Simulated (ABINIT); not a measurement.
# Neighbours in YC₂, shell by shell

YC₂ in the tetragonal space group I4/mmm; a = 3.627 Å and c = 6.150 Å. Cell and atoms were relaxed with PBEsol in ABINIT.

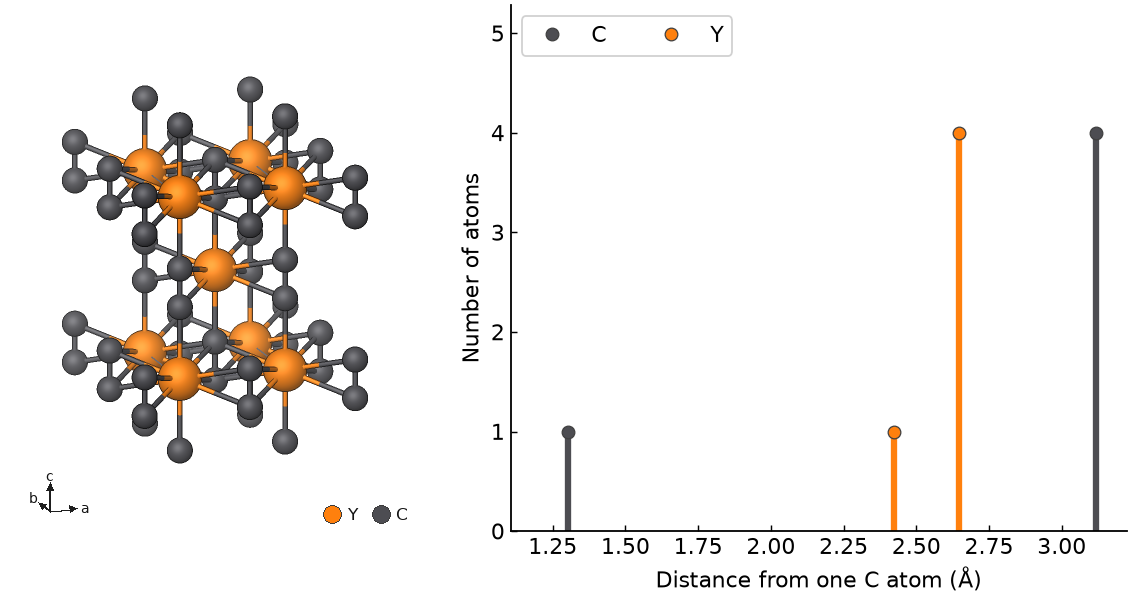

Counting outward from one C, the atoms come in shells: 1 C at 1.30 Å, 1 Y at 2.42 Å, 4 Y at 2.65 Å and 4 C at 3.12 Å. A pair distribution function has its peaks at these distances, each broadened by the atoms' motion. The nearest atoms are C themselves.

```
distance (Å)  element  atoms
       1.302        C      1
       2.424        Y      1
       2.646        Y      4
       3.118        C      4
```

The run (ABINIT, relax cell and atoms, PBEsol, YC2, 3 atoms, k-mesh 8×8×8, cutoff 1115.7 eV) took 64 s on 8 MPI ranks of AMD EPYC 9B45 (Zen 5), shared host.
